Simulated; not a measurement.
# B on the Al site in AlCuCl₄: how the atoms around it move

B on the Al site in AlCuCl₄, a crystal with space group P4̄2c: charge state +1, in a supercell of 48 atoms whose total spin moment was set to 1 μB. The atoms were relaxed with PBEsol.

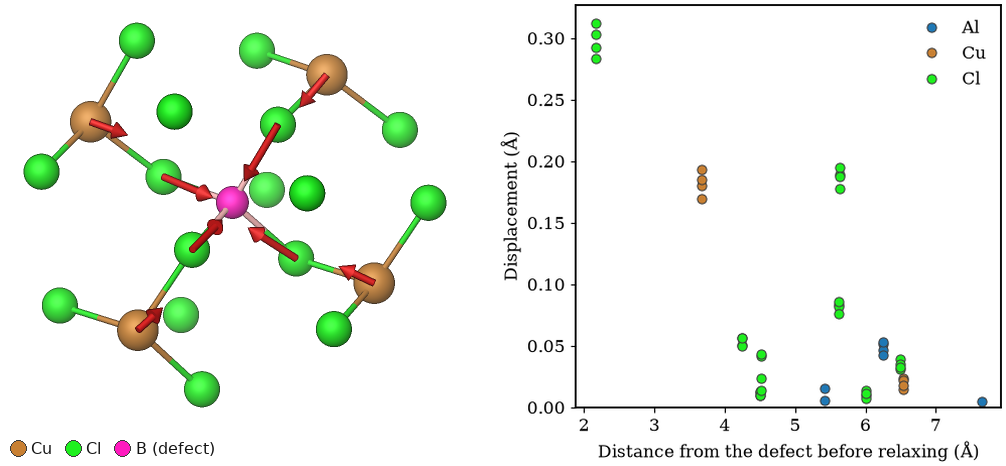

Left: the surroundings of the defect before relaxing, with arrows 5 times as long as the displacements. Right: how far each other atom moves.

The nearest neighbours of the B atom are four Cl. Their distance from it shrinks from 2.16 to 1.86 Å on average. The largest displacement of another atom is 0.31 Å; beyond 5.4 Å, half the shortest distance between a defect and its periodic image, no atom moves by more than 0.20 Å.

Run time: 7.8 min on 4 threads of Arm Neoverse V2, shared host (relaxation of atoms, PBEsol, spin-polarised, Al7Cu8BCl32, 48 atoms, charge +1, k-mesh 1×1×1, cutoff 420 eV).
